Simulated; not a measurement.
## Magnetic state of Sr2CuO3 from several starts

Wanted: the moments of Sr2CuO3 and the energy of each order that was tried.

Method: PBEsol with U = 6 eV on Cu d; plane-wave spin-polarised DFT, collinear, default PAW files, self-consistent single point.

## (1) The structure

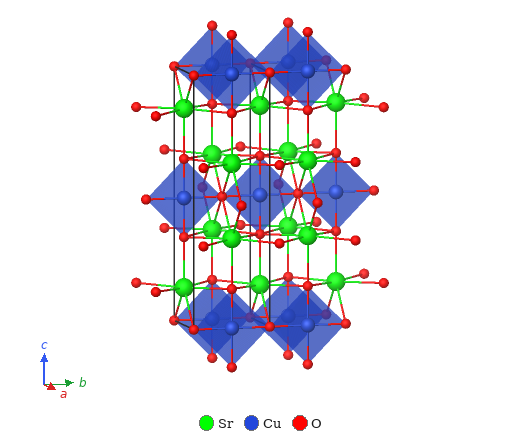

Start, viewed slightly off an axis; strontium green, copper blue, oxygen red. 1×2×1 cells are drawn. This picture shows the conventional cell, with its axes. Some periodic images of atoms are drawn too.

## (2) Order 1, typed as ferro +

The first start has every moment pointing the same way.

File input.yaml:

```yaml
crystal:
  lattice:
    - [-1.7425, 1.956, 6.344]
    - [1.7425, -1.956, 6.344]
    - [1.7425, 1.956, -6.344]
  atoms:
    - { symbol: Sr, position: [0.1476, 0.6476, 0.5] }
    - { symbol: Sr, position: [0.8524, 0.3524, 0.5] }
    - { symbol: Cu, position: [0.5, 0.0, 0.5], spin: 1.0 }
    - { symbol: O, position: [0.346, 0.846, 0.5] }
    - { symbol: O, position: [0.654, 0.154, 0.5] }
    - { symbol: O, position: [0.0, 0.0, 0.0] }
magnetization:
  spin_polarized: true
kpoints:
  mp_grid: { grid: [10, 10, 10] }
hamiltonian:
  xc: pbesol
  hubbard: { sites: [{ species: Cu, l: d, u_eff: 6.0 }] }
scf:
  occupations: { method: fermi_dirac, width: 0.1 }
checkpoint:
  write: ground.run
  compress: false
  write_wavefunctions: false
  write_every: 100000
```

The run is started by

```sh
$ dft run input.yaml --threads 4 --pin off --max-ram 15360MiB --backend cpu --events-out ev --progress --plain --runs-dir out
```

Numbers of over 12 decimals in the logs are rounded to 6 here.

The program printed:

```text
basis.fft_grid_basis auto: the FFT boxes are laid along the combinations [[1, 0, 1], [0, 1, 1], [0, 0, 1]] of the cell's own vectors, 3.912, 3.485 and 6.864 Å long. The dense box has 27×24×48 points. Along the cell's own vectors, as sized, it would have 48×48×48, 3.56 times as many. Of the 8 symmetry operations that the crystal satisfies within crystal.symmetry.tolerance (time reversal apart; of a slab, those that ke [...]
Sr: projections on atomic orbitals take those of the free atom [Ar 3d10] 4s2 4p6 5s2, of charge +0.00 (hamiltonian.pseudopotentials.projection_atoms); the dataset's partial waves leave at most 2.8e-6 of an orbital's norm unspanned inside its sphere
Cu: projections on atomic orbitals take those of the free atom [Ne] 3s2 3p6 3d10 4s1, of charge +0.00 (hamiltonian.pseudopotentials.projection_atoms); the dataset's partial waves leave at most 2.0e-6 of an orbital's norm unspanned inside its sphere
O: projections on atomic orbitals take those of the free atom [He] 2s2 2p4, of charge +0.00 (hamiltonian.pseudopotentials.projection_atoms); the dataset's partial waves leave at most 1.9e-8 of an orbital's norm unspanned inside its sphere
Engine: dft, aarch64-unknown-linux-gnu
Pseudopotentials: kind: paw
Pseudopotential: Sr, paw, valence charge 10, recommended cutoff 420 eV (normal), Sr.paw
Pseudopotential: Cu, paw, valence charge 19, recommended cutoff 420 eV (normal), Cu.paw
Pseudopotential: O, paw, valence charge 6, recommended cutoff 420 eV (normal), O.paw
Functional definition: PBEsol
  exchange = pbesol_x
  correlation = pbesol_c
Crystal: 6 atoms, lattice volume = 86.490 Å³
Basis set: ecut = 420 eV, 1699 PW (Γ), FFT grids on a1+a3, a2+a3, a3
Bands: 35, of which v1, the nominal top of the filled ones, is band 29 counted from 1 (28 counted from 0)
Symmetry: 8 space group operations
Space group: Immm (ITA 71), of the structure as read, at distance tolerance 4.4e-5 Å
Magnetic group: BNS 71.533 (UNI 631), of the structure as read, at distance tolerance 4.4e-5 Å
k-points: 171 of 1000
Non-local potential: Sr, projectors of the file, l = 0: 3, l = 1: 2, l = 2: 2
Non-local potential: Cu, projectors of the file, l = 0: 3, l = 1: 2, l = 2: 3, l = 3: 1
Non-local potential: O, projectors of the file, l = 0: 2, l = 1: 2, l = 2: 1
PAW form: soft (Blöchl's): semilocal exchange-correlation on the pseudo side does not see the compensation charge
PAW frozen core: Sr, regenerated for the run's functional, and the local potential with it (the file was generated under x = pbe(κ = 0.804, μ = 0.219515), c = pbe(β = 0.066725))
PAW frozen core: Cu, regenerated for the run's functional, and the local potential with it (the file was generated under x = pbe(κ = 0.804, μ = 0.219515), c = pbe(β = 0.066725))
PAW frozen core: O, regenerated for the run's functional, and the local potential with it (the file was generated under x = pbe(κ = 0.804, μ = 0.219515), c = pbe(β = 0.066725))
PAW one-centre angular grid: Sr, 110 points (default); XC on 64 Gauss nodes
PAW one-centre angular grid: Cu, 590 points (default); XC on 64 Gauss nodes
PAW one-centre angular grid: O, 110 points (default); XC on 64 Gauss nodes
Initial density: superposition of atomic densities (chi_scale 0.1, normalization cell, long waves kept (reshape's long-wave potential 0.07 eV rms))
Starting moments: Σ|m| = 1 μB on 1 of 6 sites
Initial wavefunctions: pseudopotential atomic-orbital guess
Functional: x = pbesol(κ = 0.804, μ = 0.123457), c = pbesol(β = 0.046)
SCF iter   1: F=—  HF=-15261.890114 eV  |F-HF|=—  |Δ(HF+E_count)|=         —  Δρ=7.90e-2 (↑7.90e-2 ↓4.58e-2)  dr2=1.11e1  dr2_m=9.70e-1  M=0.300 μB ∫|m|=0.399 μB  β_m=0.30  ethr=3.10e-3  ⟨swp⟩=8.5  Hψ=62192  notcnv=0
preconditioner: auto → Kerker (q_TF=auto, 2.545 Å⁻¹)  [metal: Δε(μ)=0.012 eV  Ē_g=12.789 eV  σ=0.100 eV  W_gap=0.03  n_scr=24 (ndim 8)  ℏωp=26.8 eV  f_vac=0.000  D(μ)=1.00/eV (n_scr^D=2)]
spin=Collinear: Kerker preconditioning applied to the charge; magnetization (m = ρ↑ − ρ↓) channel mixes plain (no charge-response kernel on spin).
SCF iter   2: F=—  HF=-15260.642993 eV  |F-HF|=—  |Δ(HF+E_count)|=    1.25e0  Δρ=4.06e-2 (↑4.06e-2 ↓3.29e-2)  dr2=3.47e0  dr2_m=6.10e-1  M=0.287 μB ∫|m|=0.347 μB  β_m=0.30  ethr=3.10e-3  ⟨swp⟩=3.0  Hψ=22907  notcnv=0  defer=79
SCF iter   3: F=—  HF=-15260.162259 eV  |F-HF|=—  |Δ(HF+E_count)|=   4.81e-1  Δρ=2.90e-2 (↑2.90e-2 ↓1.64e-2)  dr2=1.71e0  dr2_m=2.75e-1  M=0.323 μB ∫|m|=0.375 μB  β_m=0.30  ethr=3.10e-3  ⟨swp⟩=3.2  Hψ=19571  notcnv=0  defer=81
SCF iter   4: F=—  HF=-15259.916162 eV  |F-HF|=—  |Δ(HF+E_count)|=   2.46e-1  Δρ=1.76e-2 (↑1.66e-2 ↓1.76e-2)  dr2=6.63e-1  dr2_m=1.72e-1  M=0.306 μB ∫|m|=0.349 μB  β_m=0.30  ethr=2.99e-3  ⟨swp⟩=2.7  Hψ=16359  notcnv=0  defer=339
SCF iter   5: F=—  HF=-15259.722298 eV  |F-HF|=—  |Δ(HF+E_count)|=   1.94e-1  Δρ=1.99e-2 (↑9.24e-3 ↓1.99e-2)  dr2=1.45e-1  dr2_m=1.39e-1  M=0.253 μB ∫|m|=0.292 μB  β_m=0.30  ethr=1.16e-3  ⟨swp⟩=3.6  Hψ=23316  notcnv=0  defer=411
SCF iter   6: F=—  HF=-15259.753488 eV  |F-HF|=—  |Δ(HF+E_count)|=   3.12e-2  Δρ=1.24e-2 (↑8.15e-3 ↓1.24e-2)  dr2=4.32e-2  dr2_m=7.93e-2  M=0.240 μB ∫|m|=0.276 μB  β_m=0.30  ethr=2.55e-4  ⟨swp⟩=2.0  Hψ=16771  notcnv=0  defer=405
SCF iter   7: F=—  HF=-15259.744150 eV  |F-HF|=—  |Δ(HF+E_count)|=   9.34e-3  Δρ=8.23e-3 (↑8.23e-3 ↓7.85e-3)  dr2=8.63e-3  dr2_m=4.96e-2  M=0.222 μB ∫|m|=0.256 μB  β_m=0.30  ethr=7.59e-5  ⟨swp⟩=2.2  Hψ=17291  notcnv=0  defer=405
SCF iter   8: F=—  HF=-15259.753378 eV  |F-HF|=—  |Δ(HF+E_count)|=   9.23e-3  Δρ=7.28e-3 (↑7.28e-3 ↓4.95e-3)  dr2=4.59e-3  dr2_m=2.91e-2  M=0.211 μB ∫|m|=0.243 μB  β_m=0.30  ethr=1.51e-5  ⟨swp⟩=2.0  Hψ=21887  notcnv=0  defer=405
SCF iter   9: F=—  HF=-15259.757937 eV  |F-HF|=—  |Δ(HF+E_count)|=   4.56e-3  Δρ=6.12e-3 (↑6.12e-3 ↓3.59e-3)  dr2=5.32e-3  dr2_m=1.85e-2  M=0.198 μB ∫|m|=0.228 μB  β_m=0.30  ethr=8.06e-6  ⟨swp⟩=2.0  Hψ=16422  notcnv=0  defer=422
Mixer restart at iter 9: flushing history
spin-set hold released at iteration 9 (site moments contracting): the magnetisation degrees of freedom join the quasi-Newton model from the next iteration; the mixer history was flushed
[...]
SCF iter  13: F=—  HF=-15259.773484 eV  |F-HF|=—  |Δ(HF+E_count)|=   2.60e-3  Δρ=6.79e-4 (↑6.79e-4 ↓4.80e-4)  dr2=6.30e-4  dr2_m=4.43e-5  M=0.011 μB ∫|m|=0.014 μB  β_m=0.70  ethr=2.44e-6  ⟨swp⟩=2.0  Hψ=23249  notcnv=0  defer=440
SCF iter  14: F=—  HF=-15259.773595 eV  |F-HF|=—  |Δ(HF+E_count)|=   1.10e-4  Δρ=3.82e-4 (↑3.82e-4 ↓2.90e-4)  dr2=2.15e-4  dr2_m=6.94e-6  M=0.003 μB ∫|m|=0.004 μB  β_m=0.83  ethr=1.11e-6  ⟨swp⟩=2.0  Hψ=20249  notcnv=0  defer=440
SCF iter  15: F=—  HF=-15259.773633 eV  |F-HF|=—  |Δ(HF+E_count)|=   3.79e-5  Δρ=2.80e-4 (↑2.80e-4 ↓1.54e-4)  dr2=9.94e-5  dr2_m=3.86e-6  M=0.002 μB ∫|m|=0.003 μB  β_m=0.91  ethr=3.77e-7  ⟨swp⟩=2.0  Hψ=14748  notcnv=0  defer=440
SCF iter  16: F=—  HF=-15259.773624 eV  |F-HF|=—  |Δ(HF+E_count)|=   8.38e-6  Δρ=6.24e-5 (↑3.97e-5 ↓6.24e-5)  dr2=7.15e-6  dr2_m=5.32e-7  M=-0.001 μB ∫|m|=0.001 μB  β_m=0.77  ethr=1.74e-7  ⟨swp⟩=2.0  Hψ=15639  notcnv=0  defer=440
SCF iter  17: F=—  HF=-15259.773623 eV  |F-HF|=—  |Δ(HF+E_count)|=   1.08e-6  Δρ=2.42e-5 (↑2.42e-5 ↓1.35e-5)  dr2=1.64e-6  dr2_m=1.03e-7  M=-0.000 μB ∫|m|=0.000 μB  β_m=0.89  ethr=1.25e-8  ⟨swp⟩=2.0  Hψ=17696  notcnv=0  defer=440
SCF iter  18: F=—  HF=-15259.773623 eV  |F-HF|=—  |Δ(HF+E_count)|=   2.37e-8  Δρ=2.02e-5 (↑1.03e-5 ↓2.02e-5)  dr2=7.52e-7  dr2_m=1.40e-7  M=0.000 μB ∫|m|=0.000 μB  β_m=0.91  ethr=2.88e-9  ⟨swp⟩=2.3  Hψ=16971  notcnv=0  defer=440
SCF iter  19: F=—  HF=-15259.773623 eV  |F-HF|=—  |Δ(HF+E_count)|=   7.82e-8  Δρ=6.88e-6 (↑3.65e-6 ↓6.88e-6)  dr2=1.62e-7  dr2_m=7.40e-9  M=-0.000 μB ∫|m|=0.000 μB  β_m=0.96  ethr=1.32e-9  ⟨swp⟩=2.2  Hψ=15970  notcnv=0  defer=440
iter 20 did not close the SCF: its close was put off for a magnetic moment that had not settled (scf_convergence_deferred on its scf_iter line)
SCF iter  20: F=-15259.773623 eV  HF=-15259.773623 eV  |F-HF|=4.41e-8  |Δ(HF+E_count)|=   9.82e-9  Δρ=3.32e-6 (↑2.49e-6 ↓3.32e-6)  dr2=3.45e-8  dr2_m=1.16e-9  M=0.000 μB ∫|m|=0.000 μB  β_m=0.87  ethr=1.75e-10  ⟨swp⟩=3.0  Hψ=28099  notcnv=0
SCF iter  21: F=-15259.773623 eV  HF=-15259.773623 eV  |F-HF|=8.02e-10  |Δ(HF+E_count)|=   8.03e-9  Δρ=4.37e-7 (↑3.57e-7 ↓4.37e-7)  dr2=8.98e-10  dr2_m=4.05e-11  M=-0.000 μB ∫|m|=0.000 μB  ethr=6.05e-11  ⟨swp⟩=1.0  Hψ=31781  notcnv=0
SCF 1 converged in 21 iterations: F = -15259.773623 eV  dr2 = 8.98e-10
  greatest PAW one-centre occupation: 1.000 electrons in one spin orbital (limit 2), on the Cu atom at site 2 (counted from 0), in its partial waves of l = 0
WARN: the starting moments were not kept: the SCF closed with an absolute magnetisation of 8.6e-6 μB, where they sum to 1 μB in size (1 site). That is at most 0.1 of that sum. Measured as dr2_m measures the in/out step, that magnetisation stands 7.5e-11 eV from none, at or under the dr2_threshold of 1.0e-7 eV: it is no larger than a step whose dr2_m would equal this threshold. The system may hold no moment; this SCF  [...]
SCF converged after 21 iterations
Magnetization: -0.0000 μB (28.5000 up, 28.5000 down)
Absolute magnetization: 0.0000 μB (∫|ρ↑−ρ↓|, with the PAW one-centre terms)
Spin contamination: 0.0000 ħ² per cell (⟨S²⟩ above its minimum at these occupations)
Per-site moments (μB) at R_I (Å): [(-1.0142633528076456e-7, 1.038386), (-1.014263351629751e-7, 1.038386), (-4.62809188290502e-6, 0.8060052), (6.007747312807338e-7, 0.806005), (6.00774731221936e-7, 0.8060052), (7.047388488424492e-7, 0.80685)]
Free energy (F): -15259.773623 eV
Harris-Foulkes:  -15259.773623 eV  (|F-HF|=8.02e-10)
Internal energy: -15259.755760 eV  (E = F + TS)
E sigma→0 (E₀):  -15259.764692 eV
Entropy (-TS):   -0.017863 eV (-2.977 meV/atom)
Fermi energy:    9.899021 eV
--- Per-component energies (eV) ---
  E_band       = -585.715685
  E_kinetic    = 1316.556182
  E_local      = -8085.062356  (includes V_loc(G=0)·N_el)
  E_nonlocal   = 948.247945
  E_hartree    = 3312.998734
  E_xc         = -653.404267
  E_vxc        = -722.273407  (∫ρ·V_xc dr)
  E_hubbard    = 1.122424  (on-site DFT+U / exact-exchange correction)
  E_vhub       = -26.427460  (the Hubbard potential's part of the band-sum identity)
  E_paw        = -7373.683006  (= ΣΔE_a)
  E_vpaw       = -642.761203  (= ΣTr[D̂ρ^β])
  E_aug_tail   = 0.007583  (compensation charges beyond the density's cutoff)
  E_ewald      = -4727.119759
  E_core_change = 0.580761  (= ΣΔE_core)
  E_smearing   = -0.017863  (= −TS)
  E_closure    = 0.000000  (closes the sum)
  Σ components = -15259.773623   (vs F -15259.773623, Δ=0.00e0)
Occupation matrices written to <dir>
```

Wall time 27 s (4 threads of Arm Neoverse V2, shared host); peak memory 1 GiB.

The site moment vanishes on all atoms.

The run ends non-magnetic by the rule used here (no moment over 0.15 μB; the largest is 0.000).

## (3) Start 2: antiferro q=(0,1/2,0) +−

Wavevectors q are in fractions of the reciprocal vectors of the first cell as typed.

Now an order with opposed moments, at the same cutoff and smearing.

This order needs a doubled cell of 12 atoms.

input.yaml, the sections that differ from step 2:

```yaml
crystal:
  lattice:
    - [-1.7425, 1.956, 6.344]
    - [3.485, -3.912, 12.688]
    - [1.7425, 1.956, -6.344]
  atoms:
    - { symbol: Sr, position: [0.1476, 0.3238, 0.5] }
    - { symbol: Sr, position: [0.1476, 0.8238, 0.5] }
    - { symbol: Sr, position: [0.8524, 0.1762, 0.5] }
    - { symbol: Sr, position: [0.8524, 0.6762, 0.5] }
    - { symbol: Cu, position: [0.5, 0.0, 0.5], spin: 1.0 }
    - { symbol: Cu, position: [0.5, 0.5, 0.5], spin: -1.0 }
    - { symbol: O, position: [0.346, 0.423, 0.5] }
    - { symbol: O, position: [0.346, 0.923, 0.5] }
    - { symbol: O, position: [0.654, 0.077, 0.5] }
    - { symbol: O, position: [0.654, 0.577, 0.5] }
    - { symbol: O, position: [0.0, 0.0, 0.0] }
    - { symbol: O, position: [0.0, 0.5, 0.0] }
kpoints:
  mp_grid: { grid: [10, 5, 10] }
# magnetization, hamiltonian, scf, checkpoint: as in step 2
```

The program printed:

```text
[...]
Crystal: 12 atoms, lattice volume = 172.980 Å³
Basis set: ecut = 420 eV, 3405 PW (Γ), FFT grids on a1+a3, a2+2a3, a3
Bands: 70, of which v1, the nominal top of the filled ones, is band 57 counted from 1 (56 counted from 0)
Symmetry: 4 space group operations
[...]
k-points: 141 of 500
[...]
Starting moments: Σ|m| = 2 μB on 2 of 12 sites
Starting magnetic order: antiferromagnet; a translation exchanges its spin sublattices: spin-degenerate at every k-point
[...]
SCF iter   1: F=—  HF=-30523.785908 eV  |F-HF|=—  |Δ(HF+E_count)|=         —  Δρ=6.43e-2 (↑6.43e-2 ↓6.43e-2)  dr2=2.22e1  dr2_m=1.87e0  M=0.000 μB ∫|m|=0.800 μB  β_m=0.30  ethr=3.10e-3  ⟨swp⟩=9.5  Hψ=49378  notcnv=0  defer=135
[...]
SCF iter  22: F=-30519.547246 eV  HF=-30519.547246 eV  |F-HF|=7.42e-10  |Δ(HF+E_count)|=  3.93e-10  Δρ=4.24e-7 (↑4.24e-7 ↓4.24e-7)  dr2=1.01e-9  dr2_m=3.27e-11  M=0.000 μB ∫|m|=0.000 μB  ethr=2.63e-12  ⟨swp⟩=1.0  Hψ=27528  notcnv=0
SCF 1 converged in 22 iterations: F = -30519.547246 eV  dr2 = 1.01e-9
[...]
SCF converged after 22 iterations
Magnetization: 0.0000 μB (57.0000 up, 57.0000 down)
Absolute magnetization: 0.0000 μB (∫|ρ↑−ρ↓|, with the PAW one-centre terms)
[...]
Per-site moments (μB) at R_I (Å): [(3.746596339023939e-10, 1.038386), (-3.7465963390223745e-10, 1.038386), (-3.74659587071604e-10, 1.038386), (3.7465958707142676e-10, 1.03838592), (2.872896638951037e-6, 0.806005), (-2.872896638951037e-6, 0.806005), (-5.113649993904929e-7, 0.806005), (5.113649993904933e-7, 0.806005), (5.113649993885527e-7, 0.8060052), (-5.113649993885531e-7, 0.806005), (8.194393591844217e-7, 0.80685), (-8.194393591844217e-7, 0.80685)]
Free energy (F): -30519.547246 eV
[...]
Internal energy: -30519.511521 eV  (E = F + TS)
E sigma→0 (E₀):  -30519.529383 eV
Entropy (-TS):   -0.035726 eV (-2.977 meV/atom)
Fermi energy:    9.899012 eV
[...]
Occupation matrices written to <dir>
```

It took 58 s on 4 threads; peak memory 2.4 GiB; 3.8 min of CPU time.

The site moment vanishes on all atoms.

The run ends non-magnetic by the rule used here (no moment over 0.15 μB; the largest is 0.000).

## (4) Outcome

```json
{
 "lowest state found": "non-magnetic",
 "starts that kept a moment": "0 of 2"
}
```

None of the 2 starts keeps a moment, so these runs find no magnetism at this level; orders in larger cells may still exist. The runs' energies spread over under 0.001 meV an atom.

To bear in mind: Only free energies at a smearing of 0.1 eV are compared; with states at the Fermi level the differences shift at zero width. Only 1 distinct end states were reached, which is no proof of the ground state: further patterns and wavevectors are not in the ranking. The cell is a database entry; whether it is the phase that this substance takes at low temperature was not checked, so the results belong to this structure alone. This state has no gap, for one spin at least. Whether the real crystal is a metal was not checked: correlation or a distortion that this level or cell lacks can open a gap in such compounds, and a U can create order in a metal.

[Logs and program files are shortened in this print: banners, set-up blocks, solver, clock and traceback lines can be left out without a mark of their own.]

[Logs are printed without paths, hosts, clocks, repeated set-up lines and the standing remarks that a program may print on its own settings, such as how far it seeks lower states.]

[Hosts, paths, dates, database ids (printed as entryN), source tags and the programs' standing remarks are cut or masked in the printed files.]

[Where a cell is said to come from a database of computed structures, the database is the Materials Project.]
